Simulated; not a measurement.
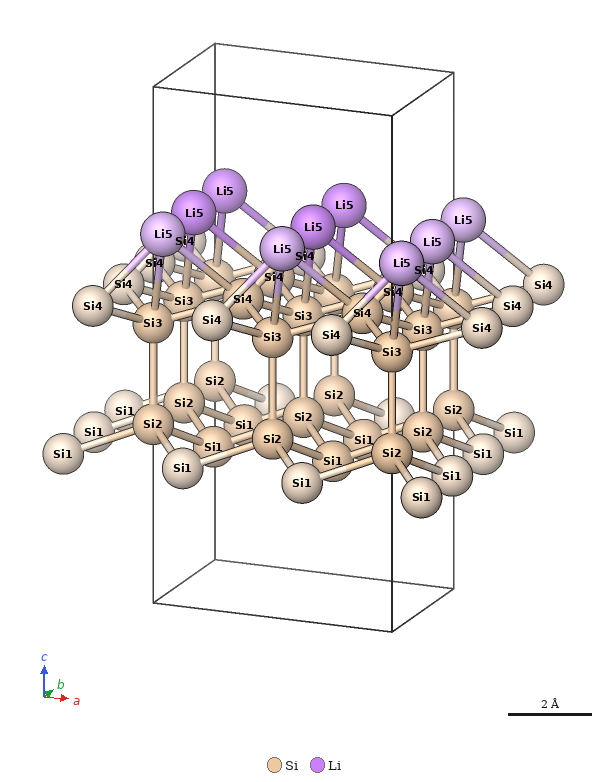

The starting structure (ball-and-stick view of the 2 × 2 repeat of the cell, with the vacuum cut short, seen slightly off an axis; neighbours outside the cell are drawn fainter; atoms are numbered from 1 in the order of the input). Near neighbours in the crystal (not all of them lie inside the picture): Si has 3 Si at 2.37 Å; Si has 4 Si at 2.37 to 2.50 Å; Si has 1 Li at 2.96 Å and 4 Si at 2.33 to 2.50 Å; Si has 2 Li at 2.45 to 2.92 Å and 3 Si at 2.33 Å; Li has 3 Si at 2.45 to 2.96 Å.

**LiSi₄: geometry relaxation (part 1 of 2)**

System: LiSi₄ (slab, 5 atoms in the cell).
Method: DFT PBE, scalar-relativistic, plane waves, PAW, PAW set soft_1, spin-polarised.

The structure derives from an entry of the Crystallography Open Database. The input holds or restrains some coordinates. Figures and captions count atoms from 1; the log counts them from 0 in places.

Log
```
Engine: dft, aarch64-unknown-linux-gnu
Pseudopotentials: kind: paw
Pseudopotential: Si, paw, valence charge 4, recommended cutoff 420 eV (normal), [file]
Pseudopotential: Li, paw, valence charge 3, recommended cutoff 420 eV (normal), [file]
Functional definition: PBE
  parameter kappa = 0.804
  parameter beta = 0.06672455060314922
  exchange = pbe_x(kappa = kappa, mu = beta*pi^2/3)
  correlation = pbe_c(beta = beta)
Crystal: 5 atoms, lattice volume = 251.788 Å³
Basis set: ecut = 420 eV, 4949 PW (Γ), exchange–correlation on 54×54×270 points (8 copies of the dense FFT grid, shifted against one another)
Bands: 15, of which v1, the nominal top of the filled ones, is band 10 counted from 1 (9 counted from 0)
Symmetry: 1 space group operations
k-points: 41 of 81 (time reversal used)
Non-local potential: Si, projectors of the file, l = 0: 2, l = 1: 2, l = 2: 1
Non-local potential: Li, projectors of the file, l = 0: 3, l = 1: 2, l = 2: 1
PAW form: soft (Blöchl's): semilocal exchange-correlation on the pseudo side does not see the compensation charge
PAW one-centre angular grid: Si, 110 points (default); XC on 64 Gauss nodes
PAW one-centre angular grid: Li, 110 points (default); XC on 96 Gauss nodes
Initial density: superposition of atomic densities (neutral atoms: chi_scale 0, normalization atom)
Starting moments: Σ|m| = 1 μB on 1 of 5 sites
Initial wavefunctions: pseudopotential atomic-orbital guess
Functional: x = pbe(κ = 0.804, μ = 0.2195149727645171), c = pbe(β = 0.06672455060314922)
SCF iter   1: F=—  HF=-2746.521335 eV  |F-HF|=—  |Δ(HF+E_count)|=         —  Δρ=3.14e-2 (↑3.14e-2 ↓3.03e-2)  dr2=3.71e0  dr2_m=1.86e0  M=0.059 μB ∫|m|=0.084 μB  β_m=0.30  ethr=3.10e-3  p=0.000 e·Å  D=2.20e-7 V/Å  ΔV_dip=-0.00 eV  dr2_dipole=4.54e-1  V_vac-E_F(+/−)=6.19/6.19 eV  ⟨swp⟩=11.4  Hψ=11711  notcnv=0
efield: sawtooth ramp at fractional position 0.8325 (placed from the atoms, in the widest stretch of the axis that holds none; the zero of the levels goes with the place), width 0.0400; the density the first Hamiltonian is built on has a dipole p = 0.000 e·Å; the dipole correction subtracts the counter field D = 2.20e-7 V/Å, which shifts the + side's vacuum level by -0.00 eV against the − side's; the planar-averaged density in the ramp window peaks in size at 9.1e-7 e/Å³
preconditioner: auto → none  [insulator: Δε(μ)=0.165 eV  Ē_g=7.648 eV  σ=0.050 eV  W_gap=0.70  n_scr=10 (ndim 8)  ℏωp=9.6 eV  f_vac=0.464  D(μ)=3.73/eV (n_scr^D=10)  ε∞_Penn≈2.6]
SCF iter   2: F=—  HF=-2747.109997 eV  |F-HF|=—  |Δ(HF+E_count)|=   5.89e-1  Δρ=2.29e-2 (↑2.21e-2 ↓2.29e-2)  dr2=2.01e1  dr2_m=9.18e-1  M=0.246 μB ∫|m|=0.261 μB  β_m=0.30  ethr=3.10e-3  p=0.337 e·Å  D=2.42e-1 V/Å  ΔV_dip=-4.71 eV  dr2_dipole=1.32e1  V_vac-E_F(+/−)=1.53/6.24 eV  ⟨swp⟩=5.4  Hψ=3726  notcnv=0  defer=96  κ⁻¹=1.0e0(r=1)
preconditioner: auto → LDOS  [metal: Δε(μ)=0.005 eV  Ē_g=6.750 eV  σ=0.050 eV  W_gap=0.06  n_scr=10 (ndim 8)  ℏωp=9.6 eV  f_vac=0.480  D(μ)=2.43/eV (n_scr^D=8)]
spin=Collinear: LDOS preconditioning applied to the charge; magnetization (m = ρ↑ − ρ↓) channel mixes plain (no charge-response kernel on spin).
SCF iter   3: F=—  HF=-2746.561308 eV  |F-HF|=—  |Δ(HF+E_count)|=   5.49e-1  Δρ=1.65e-2 (↑1.65e-2 ↓1.59e-2)  dr2=1.93e0  dr2_m=4.64e-1  M=0.059 μB ∫|m|=0.071 μB  β_m=0.30  ethr=3.10e-3  p=0.032 e·Å  D=2.30e-2 V/Å  ΔV_dip=-0.45 eV  dr2_dipole=4.94e-1  V_vac-E_F(+/−)=5.21/5.66 eV  ⟨swp⟩=4.0  Hψ=3192  notcnv=0  defer=91  κ⁻¹=2.1e-3(r=2)
SCF iter   4: F=—  HF=-2746.202556 eV  |F-HF|=—  |Δ(HF+E_count)|=   3.59e-1  Δρ=1.03e-2 (↑1.00e-2 ↓1.03e-2)  dr2=3.51e-1  dr2_m=2.30e-1  M=0.223 μB ∫|m|=0.227 μB  β_m=0.30  ethr=3.10e-3  p=0.154 e·Å  D=1.11e-1 V/Å  ΔV_dip=-2.15 eV  dr2_dipole=1.43e-1  V_vac-E_F(+/−)=2.80/4.95 eV  ⟨swp⟩=4.3  Hψ=3344  notcnv=0  defer=98  κ⁻¹=8.3e-5(r=3)
SCF iter   5: F=—  HF=-2746.257011 eV  |F-HF|=—  |Δ(HF+E_count)|=   5.45e-2  Δρ=7.34e-3 (↑7.34e-3 ↓7.16e-3)  dr2=2.57e-1  dr2_m=1.15e-1  M=0.163 μB ∫|m|=0.168 μB  β_m=0.30  ethr=1.85e-3  p=0.119 e·Å  D=8.58e-2 V/Å  ΔV_dip=-1.67 eV  dr2_dipole=1.73e-1  V_vac-E_F(+/−)=3.28/4.95 eV  ⟨swp⟩=2.3  Hψ=1691  notcnv=0  defer=93  κ⁻¹=8.1e-5(r=4)
SCF iter   6: F=—  HF=-2746.266764 eV  |F-HF|=—  |Δ(HF+E_count)|=   9.75e-3  Δρ=5.09e-3 (↑5.09e-3 ↓5.00e-3)  dr2=5.16e-3  dr2_m=5.81e-2  M=0.230 μB ∫|m|=0.232 μB  β_m=1.20  ethr=1.35e-3  p=0.165 e·Å  D=1.19e-1 V/Å  ΔV_dip=-2.31 eV  dr2_dipole=4.87e-5  V_vac-E_F(+/−)=2.63/4.94 eV  ⟨swp⟩=2.3  Hψ=1652  notcnv=0  defer=89
Mixer restart at iter 6: flushing history
spin-set hold released at iteration 6 (site moments contracting): the magnetisation degrees of freedom join the quasi-Newton model from the next iteration; the mixer history was flushed
SCF iter   7: F=—  HF=-2746.240514 eV  |F-HF|=—  |Δ(HF+E_count)|=   2.62e-2  Δρ=1.30e-3 (↑1.30e-3 ↓1.26e-3)  dr2=1.23e-2  dr2_m=3.48e-3  M=0.336 μB ∫|m|=0.340 μB  β_m=0.31  ethr=2.72e-5  p=0.164 e·Å  D=1.18e-1 V/Å  ΔV_dip=-2.29 eV  dr2_dipole=8.62e-3  V_vac-E_F(+/−)=2.60/4.90 eV  ⟨swp⟩=2.4  Hψ=2624  notcnv=0  defer=86
density mixer auto → msr1: a metal under ldos (density of states about μ 0.75 of a free-electron gas's, 10 screened modes)
SCF iter   8: F=—  HF=-2746.278136 eV  |F-HF|=—  |Δ(HF+E_count)|=   3.76e-2  Δρ=9.91e-4 (↑9.91e-4 ↓9.73e-4)  dr2=1.32e-2  dr2_m=2.03e-3  M=0.370 μB ∫|m|=0.376 μB  β_m=0.66  ethr=2.72e-5  p=0.162 e·Å  D=1.17e-1 V/Å  ΔV_dip=-2.27 eV  dr2_dipole=9.78e-3  V_vac-E_F(+/−)=2.60/4.87 eV  ⟨swp⟩=1.1  Hψ=1193  notcnv=0  defer=86
SCF iter   9: F=—  HF=-2746.314398 eV  |F-HF|=—  |Δ(HF+E_count)|=   3.63e-2  Δρ=1.24e-3 (↑1.05e-3 ↓1.24e-3)  dr2=1.84e-2  dr2_m=2.89e-3  M=0.579 μB ∫|m|=0.589 μB  β_m=0.83  ethr=2.72e-5  p=0.155 e·Å  D=1.12e-1 V/Å  ΔV_dip=-2.17 eV  dr2_dipole=1.35e-2  V_vac-E_F(+/−)=2.64/4.81 eV  ⟨swp⟩=2.1  Hψ=2272  notcnv=0  defer=86
SCF iter  10: F=-2746.345403 eV  HF=-2746.351781 eV  |F-HF|=6.38e-3  |Δ(HF+E_count)|=   3.74e-2  Δρ=6.72e-4 (↑6.72e-4 ↓5.98e-4)  dr2=7.62e-3  dr2_m=6.55e-4  M=0.973 μB ∫|m|=0.998 μB  β_m=0.91  ethr=2.72e-5  p=0.145 e·Å  D=1.04e-1 V/Å  ΔV_dip=-2.02 eV  dr2_dipole=3.31e-3  V_vac-E_F(+/−)=2.73/4.76 eV  ⟨swp⟩=4.0  Hψ=3228  notcnv=0  defer=85
SCF iter  11: F=-2746.355148 eV  HF=-2746.355929 eV  |F-HF|=7.81e-4  |Δ(HF+E_count)|=   4.15e-3  Δρ=2.76e-4 (↑2.76e-4 ↓2.73e-4)  dr2=1.10e-3  dr2_m=1.28e-4  M=0.994 μB ∫|m|=1.022 μB  β_m=0.86  ethr=2.72e-5  p=0.144 e·Å  D=1.04e-1 V/Å  ΔV_dip=-2.01 eV  dr2_dipole=5.05e-4  V_vac-E_F(+/−)=2.71/4.72 eV  ⟨swp⟩=2.6  Hψ=2379  notcnv=0  defer=85
SCF iter  12: F=-2746.355649 eV  HF=-2746.356319 eV  |F-HF|=6.70e-4  |Δ(HF+E_count)|=   3.89e-4  Δρ=2.30e-4 (↑2.30e-4 ↓1.76e-4)  dr2=6.00e-4  dr2_m=8.48e-5  M=0.999 μB ∫|m|=1.033 μB  β_m=0.93  ethr=5.79e-6  p=0.142 e·Å  D=1.02e-1 V/Å  ΔV_dip=-1.99 eV  dr2_dipole=4.00e-4  V_vac-E_F(+/−)=2.72/4.71 eV  ⟨swp⟩=2.6  Hψ=2171  notcnv=0  defer=87
SCF iter  13: F=-2746.356400 eV  HF=-2746.356234 eV  |F-HF|=1.65e-4  |Δ(HF+E_count)|=   8.44e-5  Δρ=1.98e-4 (↑1.98e-4 ↓1.71e-4)  dr2=8.05e-5  dr2_m=7.44e-5  M=0.999 μB ∫|m|=1.033 μB  β_m=0.97  ethr=3.16e-6  p=0.141 e·Å  D=1.01e-1 V/Å  ΔV_dip=-1.97 eV  dr2_dipole=4.93e-5  V_vac-E_F(+/−)=2.74/4.71 eV  ⟨swp⟩=1.0  Hψ=1238  notcnv=0  defer=87
SCF iter  14: F=-2746.356497 eV  HF=-2746.356389 eV  |F-HF|=1.08e-4  |Δ(HF+E_count)|=   1.55e-4  Δρ=1.59e-4 (↑1.59e-4 ↓1.36e-4)  dr2=3.97e-5  dr2_m=4.76e-5  M=0.996 μB ∫|m|=1.025 μB  β_m=0.75  ethr=4.23e-7  p=0.140 e·Å  D=1.00e-1 V/Å  ΔV_dip=-1.95 eV  dr2_dipole=1.11e-5  V_vac-E_F(+/−)=2.76/4.71 eV  ⟨swp⟩=3.6  Hψ=2793  notcnv=0  defer=87
SCF iter  15: F=-2746.356561 eV  HF=-2746.356553 eV  |F-HF|=8.22e-6  |Δ(HF+E_count)|=   1.64e-4  Δρ=4.45e-5 (↑4.45e-5 ↓3.72e-5)  dr2=2.47e-6  dr2_m=3.73e-6  M=0.998 μB ∫|m|=1.028 μB  β_m=0.87  ethr=8.22e-8  p=0.140 e·Å  D=1.01e-1 V/Å  ΔV_dip=-1.96 eV  dr2_dipole=1.35e-6  V_vac-E_F(+/−)=2.75/4.71 eV  ⟨swp⟩=13.9  Hψ=10128  notcnv=0
SCF iter  16: F=-2746.356567 eV  HF=-2746.356567 eV  |F-HF|=1.34e-9  |Δ(HF+E_count)|=   1.39e-5  Δρ=5.70e-6 (↑5.70e-6 ↓4.84e-6)  dr2=1.76e-7  dr2_m=5.74e-8  M=0.998 μB ∫|m|=1.029 μB  β_m=0.84  ethr=1.30e-8  p=0.140 e·Å  D=1.01e-1 V/Å  ΔV_dip=-1.96 eV  dr2_dipole=4.96e-8  V_vac-E_F(+/−)=2.75/4.71 eV  ⟨swp⟩=8.1  Hψ=6133  notcnv=0
SCF iter  17: F=-2746.356567 eV  HF=-2746.356567 eV  |F-HF|=4.24e-8  |Δ(HF+E_count)|=   1.21e-7  Δρ=3.75e-6 (↑3.75e-6 ↓3.04e-6)  dr2=3.01e-8  dr2_m=2.58e-8  M=0.998 μB ∫|m|=1.029 μB  ethr=9.28e-10  p=0.140 e·Å  D=1.01e-1 V/Å  ΔV_dip=-1.96 eV  dr2_dipole=2.01e-8  V_vac-E_F(+/−)=2.75/4.71 eV  ⟨swp⟩=4.4  Hψ=4054  notcnv=0
at 1 of the mixer's solves, the last at iteration 9, it left a direction of its history that read negative out of its fit and stepped the other way along it
WARN: efield: at this solve's end the planar-averaged density reaches 1.23e-5 e/Å³ inside the ramp window [0.7810, 0.9239] (bound 1e-5 e/Å³); the window's nearer edge stands 5.48 Å from this solve's nearest atom along the axis. Its work functions, free energy, forces, stress, dipole, levels and responses can be off, and this figure does not tell by how much. A short vacuum, a low `basis.ecutwfc` or `basis.ecutrho_ratio` and negative occupations (`scf.occupations.method`) can put density there. See the manual's quickstart, § The vacuum guard
SCF 1 converged in 17 iterations: F = -2746.356567 eV  dr2 = 3.01e-8
  greatest PAW one-centre occupation: 1.000 electrons in one spin orbital (limit 2), on the Li atom at site 4 (counted from 0), in its partial waves of l = 0
relax step   1: F+E_penalty+E_count = -2746.35656705 eV  Δ(F+E_penalty+E_count) = +0.000e0 eV  max|allowed force component| = 5.260e-2 eV/Å  Δτ_max = 0.0000 Å  (17 SCF iters, dr2 threshold 1.56e-5 eV, accepted)
Initial density: handed on by an earlier stage of this run
Starting moments: Σ|m| = 1 μB on 1 of 5 sites; this step starts from the density that it was given
Initial wavefunctions: those handed on with the density
iter 1 solved again at ethr=1.99e-6 eV; its pass at ethr=3.10e-3 eV (dr2=3.79e-4 eV) is discarded
```

Cost: the PBE relaxation behind this (5 atoms in its input) took 2 min of wall time on one thread of Arm Neoverse V1, with a peak memory of 0.62 GiB. Command: `dft run input.yaml --threads 1 --pin off --max-ram 3072MiB --backend cpu --events-out ev --progress --plain --runs-dir out`. The host was shared, and the program was a development build.
